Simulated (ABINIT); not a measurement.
# MgO: electron bands

Periclase (MgO) in the cubic space group Fm3̄m, a = 4.217 Å. These bands were computed with PBE in ABINIT (a plane-wave cutoff of 1034 eV). Dots are the computed points. Zero is the top of the valence band.

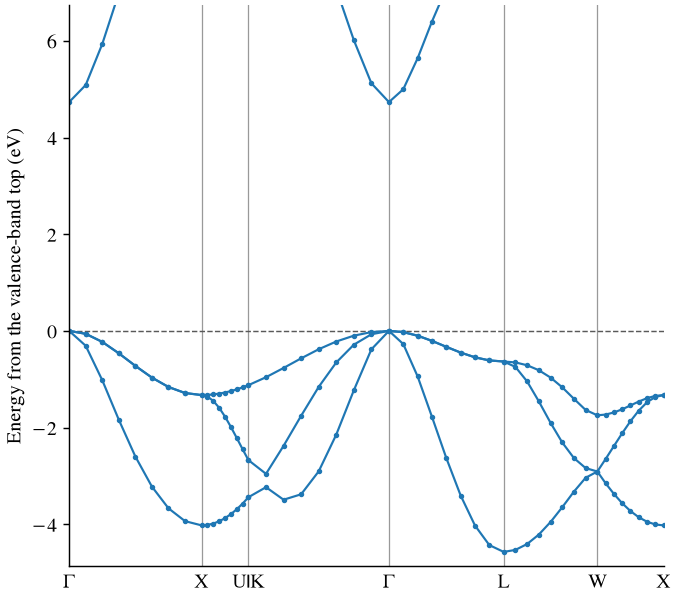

## Read from the plot

1. Where on the path is the highest filled state?
2. Where is the bottom of the conduction band?
3. Is the gap on this path direct, and how large is it?

## Answers

1. At Γ.
2. At Γ.
3. Direct, 4.73 eV.

PBE as a rule gives too small a gap, so the measured one is probably larger.

Measured cost of this study's runs, whether or not they are used above (ABINIT, PBE, MgO, 2 atoms, cutoff 38 Ha), all on 4 MPI ranks of Arm Neoverse V1, shared host:

| run | k-mesh | wall time |
| --- | --- | --- |
| SCF | 8×8×8 | 4.9 s |
| bands | – | 3.9 s |

Each time is that of one step. Some steps read the files of earlier runs, which need not all be listed here.
